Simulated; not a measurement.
System: CeNiAs, space group P3m1 (No. 156), 3 atoms in the cell, CeNiAs type.

```xyz
3
Lattice="4.1113 0.0000 0.0000 -2.0556 3.5605 0.0000 0.0000 0.0000 3.9838" Properties=species:S:1:pos:R:3 pbc="T T T"
As    0.0000    0.0000    1.9882
Ce    2.0556    1.1868   -0.0001
Ni    0.0000    2.3736    1.9956
```

Method: DFT PBE+U by linear response, scalar-relativistic, plane waves, PAW, spin-polarised, 9×9×6 k mesh, 420 eV cutoff, Gaussian smearing of 0.05 eV.

What will the density of states look like?

It is a metal. The density of states at the Fermi level is about 1.2 per eV and cell (mean within 0.25 eV), or 0.39 per atom. By projected weight, the states within 0.3 eV of the Fermi level are Ce 5d (45 %), Ni 3d (30 %) and As 4p (20 %). At the Fermi level spin up gives about 0.72 and spin down about 0.46 states per eV, a polarisation (up − down)/(up + down) of about 0.2. The two spin channels differ: the cell has a net moment of 1.1 μB, with spin up in the majority.

The run may have settled in a state above the lowest, so this need not be the ground state. The cell is at 6 GPa in this functional.

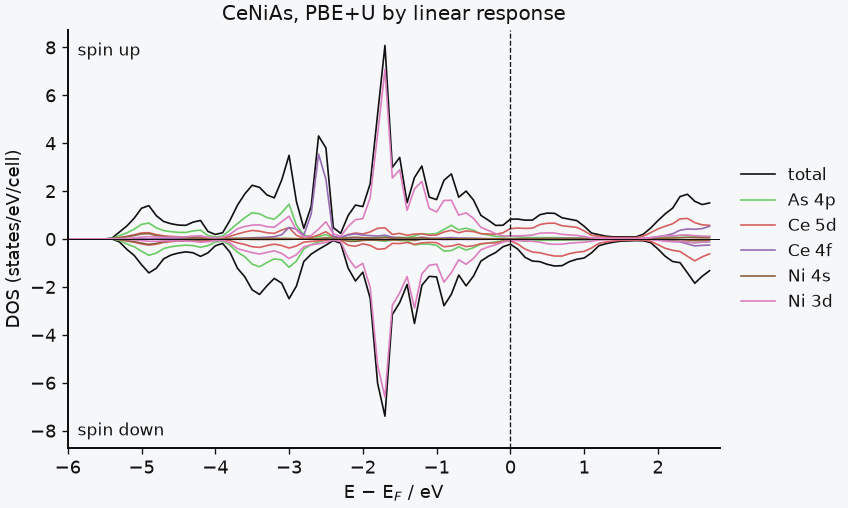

Density of states. Energies are counted from the Fermi level. The partial curves are projected on Löwdin-orthogonalised atomic shells. Spin-down states are drawn negative.

Timing: the run behind this (3 atoms in its input) needed 2.2 min on 4 threads of AMD EPYC 9R45 (Zen 5), with a peak memory of 2.1 GiB. Launch command: `dft run input.yaml --threads 4 --pin off --max-ram 6144MiB --backend cpu --events-out ev --progress --plain --runs-dir out`. The host was shared, and the program was a development build.
